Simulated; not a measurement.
Si16C16F: geometry relaxation (part 1 of 4)

- system: Si16C16F (slab, 33 atoms in the cell)
- method: DFT PBE, scalar-relativistic, plane waves, PAW, PAW set soft_1, spin-polarised

The structure derives from an entry of the Crystallography Open Database. The input holds or restrains some coordinates. Forces given for the steps count only the free coordinates. Figures and captions count atoms from 1; the log counts them from 0 in places.

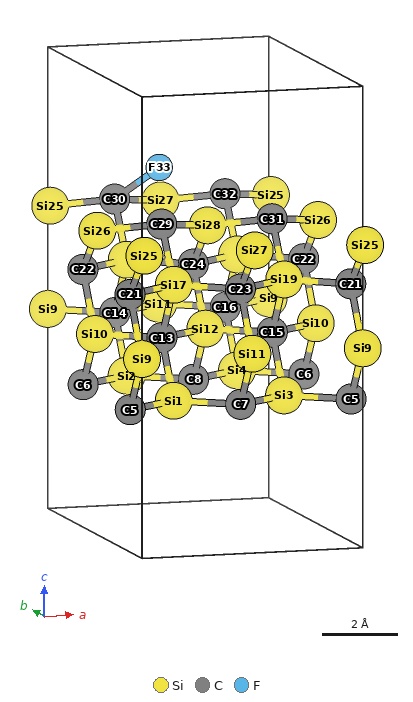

**Figure 1.** The starting structure (ball-and-stick view of the cell of the calculation, with the vacuum cut short, seen slightly off an axis; atoms are numbered from 1 in the order of the input). An atom can appear more than once, as a periodic image.

## The input
```yaml
crystal:
  lattice:
    - [6.1934779705, 0.0, 0.0]
    - [0.0, 8.7589005442, 0.0]
    - [0.0, 0.0, 20.1332076664]
  atoms:
    - { symbol: Si, position: [0.25, 0.25, 0.1986767368] }
    - { symbol: Si, position: [0.25, 0.75, 0.1986767368] }
    - { symbol: Si, position: [0.75, 0.25, 0.1986767368] }
    - { symbol: Si, position: [0.75, 0.75, 0.1986767368] }
    - { symbol: C, position: [0.0, 0.125, 0.1986767368] }
    - { symbol: C, position: [0.0, 0.625, 0.1986767368] }
    - { symbol: C, position: [0.5, 0.125, 0.1986767368] }
    - { symbol: C, position: [0.5, 0.625, 0.1986767368] }
    - { symbol: Si, position: [0.0, 0.0, 0.2755829863] }
    - { symbol: Si, position: [0.0, 0.5, 0.2755829863] }
    - { symbol: Si, position: [0.5, 0.0, 0.2755829863] }
    - { symbol: Si, position: [0.5, 0.5, 0.2755829863] }
    - { symbol: C, position: [0.25, 0.375, 0.2755829863] }
    - { symbol: C, position: [0.25, 0.875, 0.2755829863] }
    - { symbol: C, position: [0.75, 0.375, 0.2755829863] }
    - { symbol: C, position: [0.75, 0.875, 0.2755829863] }
    - { symbol: Si, position: [0.25, 0.2485699709, 0.3554907306] }
    - { symbol: Si, position: [0.25, 0.7485699709, 0.3554907306] }
    - { symbol: Si, position: [0.75, 0.2485699709, 0.3554907306] }
    - { symbol: Si, position: [0.75, 0.7485699709, 0.3554907306] }
    - { symbol: C, position: [0.0, 0.1279711468, 0.3541649482] }
    - { symbol: C, position: [0.0, 0.6279711468, 0.3541649482] }
    - { symbol: C, position: [0.5, 0.1279711468, 0.3541649482] }
    - { symbol: C, position: [0.5, 0.6279711468, 0.3541649482] }
    - { symbol: Si, position: [0.0, 0.9749450658, 0.4168952598] }
    - { symbol: Si, position: [0.0, 0.4749450658, 0.4168952598] }
    - { symbol: Si, position: [0.5, 0.9749450658, 0.4168952598] }
    - { symbol: Si, position: [0.5, 0.4749450658, 0.4168952598] }
    - { symbol: C, position: [0.25, 0.3773688599, 0.4288043818] }
    - { symbol: C, position: [0.25, 0.8773688599, 0.4288043818] }
    - { symbol: C, position: [0.75, 0.3773688599, 0.4288043818] }
    - { symbol: C, position: [0.75, 0.8773688599, 0.4288043818] }
    - { symbol: F, position: [0.4166666667, 0.7940355266, 0.4747185451], spin: 1.0 }
basis:
  ecutwfc: 420
kpoints:
  mp_grid: { grid: [5, 3, 1] }
hamiltonian:
  xc: pbe
  pseudopotentials: { kind: paw, paw: { folder: soft_1 } }
scf:
  occupations: { method: gaussian, width: 0.05 }
output:
  forces: true
  eigenvalues: true
  populations: true
  write_density: true
  write_potential: true
  elf: true
  volumetric_format: npy
magnetization:
  spin_polarized: true
relax:
  adjacent_minimum: "off"
  f_tol: 0.025
  max_steps: 16
  constraints:
    - { sites: [0, 1, 2, 3, 4, 5, 6, 7, 8, 9, 10, 11, 12, 13, 14, 15, 16, 17, 18, 19, 20, 21, 22, 23, 24, 25, 26, 27, 28, 29, 30, 31] }
    - { sites: [32], fix: xy }
efield:
  axis: 3
  dipole_correction: true
  ramp_width: 0.04
```

Machine: 4 threads of Intel Xeon (Granite Rapids), 32 GiB of memory available, shared host.

Launch command:
```bash
dft run input.yaml --threads 4 --pin off --max-ram 12288MiB --backend cpu --events-out ev --progress --plain --runs-dir out
```

## What the program printed
```
Engine: dft, x86_64-unknown-linux-gnu
Pseudopotentials: kind: paw
Pseudopotential: Si, paw, valence charge 4, recommended cutoff 420 eV (normal), [file]
Pseudopotential: C, paw, valence charge 4, recommended cutoff 420 eV (normal), [file]
Pseudopotential: F, paw, valence charge 7, recommended cutoff 420 eV (normal), [file]
Functional definition: PBE
  parameter kappa = 0.804
  parameter beta = 0.06672455060314922
  exchange = pbe_x(kappa = kappa, mu = beta*pi^2/3)
  correlation = pbe_c(beta = beta)
Crystal: 33 atoms, lattice volume = 1092.187 Å³
Basis set: ecut = 420 eV, 21339 PW (Γ), exchange–correlation on 90×120×270 points (8 copies of the dense FFT grid, shifted against one another)
Bands: 101, of which v1, the nominal top of the filled ones, is band 68 counted from 1 (67 counted from 0)
Symmetry: 1 space group operations
k-points: 8 of 15 (time reversal used)
Non-local potential: Si, projectors of the file, l = 0: 2, l = 1: 2, l = 2: 1
Non-local potential: C, projectors of the file, l = 0: 2, l = 1: 2, l = 2: 1
Non-local potential: F, projectors of the file, l = 0: 2, l = 1: 2, l = 2: 1
PAW form: soft (Blöchl's): semilocal exchange-correlation on the pseudo side does not see the compensation charge
PAW one-centre angular grid: Si, 110 points (default); XC on 64 Gauss nodes
PAW one-centre angular grid: C, 110 points (default); XC on 64 Gauss nodes
PAW one-centre angular grid: F, 110 points (default); XC on 64 Gauss nodes
Initial density: superposition of atomic densities (neutral atoms: chi_scale 0, normalization atom)
Starting moments: Σ|m| = 1 μB on 1 of 33 sites
Initial wavefunctions: pseudopotential atomic-orbital guess
Functional: x = pbe(κ = 0.804, μ = 0.2195149727645171), c = pbe(β = 0.06672455060314922)
SCF iter   1: F=—  HF=-15013.437096 eV  |F-HF|=—  |Δ(HF+E_count)|=         —  Δρ=4.49e-2 (↑4.38e-2 ↓4.49e-2)  dr2=1.23e2  dr2_m=7.04e-1  M=0.775 μB ∫|m|=0.823 μB  β_m=0.30  ethr=3.10e-3  p=0.000 e·Å  D=3.40e-8 V/Å  ΔV_dip=-0.00 eV  dr2_dipole=1.81e-1  V_vac-E_F(+/−)=7.04/7.04 eV  ⟨swp⟩=8.9  Hψ=9929  notcnv=0  defer=223
efield: sawtooth ramp at fractional position 0.8167 (placed from the atoms, in the widest stretch of the axis that holds none; the zero of the levels goes with the place), width 0.0400; the density the first Hamiltonian is built on has a dipole p = 0.000 e·Å; the dipole correction subtracts the counter field D = 3.40e-8 V/Å, which shifts the + side's vacuum level by -0.00 eV against the − side's; the planar-averaged density in the ramp window peaks in size at 1.5e-7 e/Å³
preconditioner: auto → LDOS  [metal: Δε(μ)=0.014 eV  Ē_g=11.711 eV  σ=0.050 eV  W_gap=0.16  n_scr=130 (ndim 8)  ℏωp=13.0 eV  f_vac=0.566  D(μ)=4.77/eV (n_scr^D=10)]
spin=Collinear: LDOS preconditioning applied to the charge; magnetization (m = ρ↑ − ρ↓) channel mixes plain (no charge-response kernel on spin).
SCF iter   2: F=—  HF=-14983.505222 eV  |F-HF|=—  |Δ(HF+E_count)|=    2.99e1  Δρ=2.03e-2 (↑2.03e-2 ↓2.00e-2)  dr2=2.18e1  dr2_m=5.95e-1  M=0.144 μB ∫|m|=0.288 μB  β_m=0.30  ethr=3.10e-3  p=-0.340 e·Å  D=-5.63e-2 V/Å  ΔV_dip=1.13 eV  dr2_dipole=1.07e0  V_vac-E_F(+/−)=6.30/5.17 eV  ⟨swp⟩=5.8  Hψ=4204  notcnv=0  defer=436  κ⁻¹=1.0e0(r=1)
SCF iter   3: F=—  HF=-14979.140138 eV  |F-HF|=—  |Δ(HF+E_count)|=    4.37e0  Δρ=1.15e-2 (↑1.15e-2 ↓1.03e-2)  dr2=6.43e0  dr2_m=3.43e-1  M=0.071 μB ∫|m|=0.225 μB  β_m=0.30  ethr=3.10e-3  p=-0.310 e·Å  D=-5.13e-2 V/Å  ΔV_dip=1.03 eV  dr2_dipole=1.65e0  V_vac-E_F(+/−)=5.64/4.61 eV  ⟨swp⟩=3.8  Hψ=3149  notcnv=0  defer=404  κ⁻¹=2.6e-2(r=2)
SCF iter   4: F=—  HF=-14978.430937 eV  |F-HF|=—  |Δ(HF+E_count)|=   7.09e-1  Δρ=6.52e-3 (↑6.52e-3 ↓5.19e-3)  dr2=1.50e0  dr2_m=1.88e-1  M=0.161 μB ∫|m|=0.245 μB  β_m=0.30  ethr=3.10e-3  p=0.018 e·Å  D=2.94e-3 V/Å  ΔV_dip=-0.06 eV  dr2_dipole=1.42e-1  V_vac-E_F(+/−)=4.81/4.87 eV  ⟨swp⟩=3.4  Hψ=2427  notcnv=0  defer=404  κ⁻¹=7.0e-3(r=3)
SCF iter   5: F=—  HF=-14978.322950 eV  |F-HF|=—  |Δ(HF+E_count)|=   1.08e-1  Δρ=4.46e-3 (↑4.46e-3 ↓3.18e-3)  dr2=5.00e-1  dr2_m=1.04e-1  M=0.181 μB ∫|m|=0.244 μB  β_m=0.30  ethr=1.11e-3  p=0.066 e·Å  D=1.10e-2 V/Å  ΔV_dip=-0.22 eV  dr2_dipole=4.56e-2  V_vac-E_F(+/−)=4.60/4.82 eV  ⟨swp⟩=2.0  Hψ=1760  notcnv=0  defer=396  κ⁻¹=2.4e-3(r=4)
SCF iter   6: F=—  HF=-14978.314596 eV  |F-HF|=—  |Δ(HF+E_count)|=   8.35e-3  Δρ=2.61e-3 (↑2.61e-3 ↓2.30e-3)  dr2=6.09e-2  dr2_m=5.19e-2  M=0.304 μB ∫|m|=0.337 μB  β_m=0.30  ethr=3.70e-4  p=0.093 e·Å  D=1.55e-2 V/Å  ΔV_dip=-0.31 eV  dr2_dipole=1.11e-7  V_vac-E_F(+/−)=4.54/4.85 eV  ⟨swp⟩=3.2  Hψ=2280  notcnv=0  defer=396  κ⁻¹=1.1e-4(r=5)
SCF iter   7: F=—  HF=-14978.322341 eV  |F-HF|=—  |Δ(HF+E_count)|=   7.74e-3  Δρ=1.83e-3 (↑1.83e-3 ↓1.71e-3)  dr2=1.36e-2  dr2_m=2.92e-2  M=0.335 μB ∫|m|=0.369 μB  β_m=1.20  ethr=4.51e-5  p=0.079 e·Å  D=1.32e-2 V/Å  ΔV_dip=-0.27 eV  dr2_dipole=1.56e-4  V_vac-E_F(+/−)=4.55/4.82 eV  ⟨swp⟩=2.6  Hψ=2345  notcnv=0  defer=396
Mixer restart at iter 7: flushing history
spin-set hold released at iteration 7 (site moments contracting): the magnetisation degrees of freedom join the quasi-Newton model from the next iteration; the mixer history was flushed
SCF iter   8: F=—  HF=-14978.329418 eV  |F-HF|=—  |Δ(HF+E_count)|=   7.08e-3  Δρ=4.72e-4 (↑4.20e-4 ↓4.72e-4)  dr2=7.71e-3  dr2_m=7.68e-4  M=0.452 μB ∫|m|=0.503 μB  β_m=0.30  ethr=1.01e-5  p=0.078 e·Å  D=1.29e-2 V/Å  ΔV_dip=-0.26 eV  dr2_dipole=2.60e-6  V_vac-E_F(+/−)=4.56/4.82 eV  ⟨swp⟩=2.0  Hψ=2601  notcnv=0  defer=396
density mixer auto → msr1: a metal under ldos (density of states about μ 0.66 of a free-electron gas's, 130 screened modes)
SCF iter   9: F=—  HF=-14978.333460 eV  |F-HF|=—  |Δ(HF+E_count)|=   4.04e-3  Δρ=3.83e-4 (↑3.41e-4 ↓3.83e-4)  dr2=5.07e-3  dr2_m=5.53e-4  M=0.476 μB ∫|m|=0.534 μB  β_m=0.65  ethr=5.71e-6  p=0.076 e·Å  D=1.26e-2 V/Å  ΔV_dip=-0.25 eV  dr2_dipole=6.47e-7  V_vac-E_F(+/−)=4.56/4.82 eV  ⟨swp⟩=1.0  Hψ=1296  notcnv=0  defer=396
SCF iter  10: F=—  HF=-14978.340844 eV  |F-HF|=—  |Δ(HF+E_count)|=   7.38e-3  Δρ=1.92e-4 (↑1.92e-4 ↓1.91e-4)  dr2=9.18e-4  dr2_m=2.43e-4  M=0.568 μB ∫|m|=0.684 μB  β_m=0.82  ethr=3.76e-6  p=0.071 e·Å  D=1.17e-2 V/Å  ΔV_dip=-0.24 eV  dr2_dipole=1.47e-6  V_vac-E_F(+/−)=4.58/4.82 eV  ⟨swp⟩=2.2  Hψ=2331  notcnv=0  defer=396
SCF iter  11: F=—  HF=-14978.342164 eV  |F-HF|=—  |Δ(HF+E_count)|=   1.32e-3  Δρ=1.34e-4 (↑1.34e-4 ↓1.30e-4)  dr2=6.84e-4  dr2_m=9.06e-5  M=0.607 μB ∫|m|=0.786 μB  β_m=0.82  ethr=6.80e-7  p=0.070 e·Å  D=1.16e-2 V/Å  ΔV_dip=-0.23 eV  dr2_dipole=6.21e-5  V_vac-E_F(+/−)=4.59/4.83 eV  ⟨swp⟩=3.0  Hψ=2731  notcnv=0  defer=396
SCF iter  12: F=—  HF=-14978.342478 eV  |F-HF|=—  |Δ(HF+E_count)|=   3.13e-4  Δρ=9.37e-5 (↑9.37e-5 ↓7.97e-5)  dr2=2.89e-4  dr2_m=3.37e-5  M=0.623 μB ∫|m|=0.842 μB  β_m=0.80  ethr=5.07e-7  p=0.069 e·Å  D=1.15e-2 V/Å  ΔV_dip=-0.23 eV  dr2_dipole=2.84e-6  V_vac-E_F(+/−)=4.60/4.83 eV  ⟨swp⟩=2.2  Hψ=2324  notcnv=0  defer=396
SCF iter  13: F=—  HF=-14978.342590 eV  |F-HF|=—  |Δ(HF+E_count)|=   1.12e-4  Δρ=4.94e-5 (↑4.72e-5 ↓4.94e-5)  dr2=9.43e-5  dr2_m=1.02e-5  M=0.630 μB ∫|m|=0.872 μB  β_m=0.76  ethr=2.14e-7  p=0.069 e·Å  D=1.14e-2 V/Å  ΔV_dip=-0.23 eV  dr2_dipole=3.09e-6  V_vac-E_F(+/−)=4.60/4.83 eV  ⟨swp⟩=2.2  Hψ=2270  notcnv=0  defer=396
SCF iter  14: F=—  HF=-14978.342661 eV  |F-HF|=—  |Δ(HF+E_count)|=   7.08e-5  Δρ=2.86e-5 (↑2.33e-5 ↓2.86e-5)  dr2=1.37e-5  dr2_m=4.08e-6  M=0.634 μB ∫|m|=0.889 μB  β_m=0.79  ethr=1.16e-8  p=0.069 e·Å  D=1.14e-2 V/Å  ΔV_dip=-0.23 eV  dr2_dipole=5.25e-8  V_vac-E_F(+/−)=4.60/4.83 eV  ⟨swp⟩=42.7  Hψ=25289  notcnv=0
SCF iter  15: F=—  HF=-14978.342699 eV  |F-HF|=—  |Δ(HF+E_count)|=   3.82e-5  Δρ=1.46e-5 (↑1.46e-5 ↓1.45e-5)  dr2=4.39e-6  dr2_m=1.50e-6  M=0.636 μB ∫|m|=0.898 μB  β_m=0.87  ethr=1.01e-8  p=0.069 e·Å  D=1.14e-2 V/Å  ΔV_dip=-0.23 eV  dr2_dipole=8.43e-8  V_vac-E_F(+/−)=4.60/4.83 eV  ⟨swp⟩=24.1  Hψ=16802  notcnv=0
SCF iter  16: F=—  HF=-14978.342713 eV  |F-HF|=—  |Δ(HF+E_count)|=   1.47e-5  Δρ=8.82e-6 (↑8.82e-6 ↓7.56e-6)  dr2=3.51e-6  dr2_m=4.16e-7  M=0.637 μB ∫|m|=0.902 μB  β_m=0.86  ethr=3.25e-9  p=0.069 e·Å  D=1.14e-2 V/Å  ΔV_dip=-0.23 eV  dr2_dipole=7.69e-7  V_vac-E_F(+/−)=4.60/4.83 eV  ⟨swp⟩=23.0  Hψ=16027  notcnv=0
SCF iter  17: F=—  HF=-14978.342717 eV  |F-HF|=—  |Δ(HF+E_count)|=   3.85e-6  Δρ=5.52e-6 (↑5.52e-6 ↓4.12e-6)  dr2=9.03e-7  dr2_m=1.48e-7  M=0.638 μB ∫|m|=0.904 μB  β_m=0.93  ethr=2.60e-9  p=0.069 e·Å  D=1.14e-2 V/Å  ΔV_dip=-0.23 eV  dr2_dipole=8.42e-8  V_vac-E_F(+/−)=4.60/4.83 eV  ⟨swp⟩=20.4  Hψ=15027  notcnv=0
SCF iter  18: F=—  HF=-14978.342719 eV  |F-HF|=—  |Δ(HF+E_count)|=   1.66e-6  Δρ=3.41e-6 (↑3.41e-6 ↓3.11e-6)  dr2=6.13e-7  dr2_m=4.40e-8  M=0.638 μB ∫|m|=0.906 μB  β_m=0.82  ethr=6.69e-10  p=0.069 e·Å  D=1.14e-2 V/Å  ΔV_dip=-0.23 eV  dr2_dipole=3.97e-8  V_vac-E_F(+/−)=4.60/4.83 eV  ⟨swp⟩=18.5  Hψ=14480  notcnv=0
SCF iter  19: F=-14978.342719 eV  HF=-14978.342719 eV  |F-HF|=1.33e-7  |Δ(HF+E_count)|=   2.16e-7  Δρ=1.83e-6 (↑1.83e-6 ↓1.46e-6)  dr2=6.25e-8  dr2_m=1.62e-8  M=0.639 μB ∫|m|=0.907 μB  ethr=4.54e-10  p=0.069 e·Å  D=1.14e-2 V/Å  ΔV_dip=-0.23 eV  dr2_dipole=2.68e-10  V_vac-E_F(+/−)=4.60/4.83 eV  ⟨swp⟩=14.1  Hψ=12683  notcnv=0
SCF 1 converged in 19 iterations: F = -14978.342719 eV  dr2 = 6.25e-8
  greatest PAW one-centre occupation: 0.940 electrons in one spin orbital (limit 2), on the F atom at site 32 (counted from 0), in its partial waves of l = 0
relax step   1: F+E_penalty+E_count = -14978.34271928 eV  Δ(F+E_penalty+E_count) = +0.000e0 eV  max|allowed force component| = 2.642e0 eV/Å  Δτ_max = 0.0000 Å  (19 SCF iters, dr2 threshold 1.56e-5 eV, accepted)
Initial density: handed on by an earlier stage of this run
Starting moments: Σ|m| = 1 μB on 1 of 33 sites; this step starts from the density that it was given
Initial wavefunctions: those handed on with the density
iter 1 solved again at ethr=2.08e-4 eV; its pass at ethr=3.10e-3 eV (dr2=2.81e-1 eV) is discarded
```

The PBE relaxation behind this (33 atoms in its input) needed 4 min on 4 threads of Intel Xeon 6975P-C (Granite Rapids). The machine was shared, and the program was a development build.
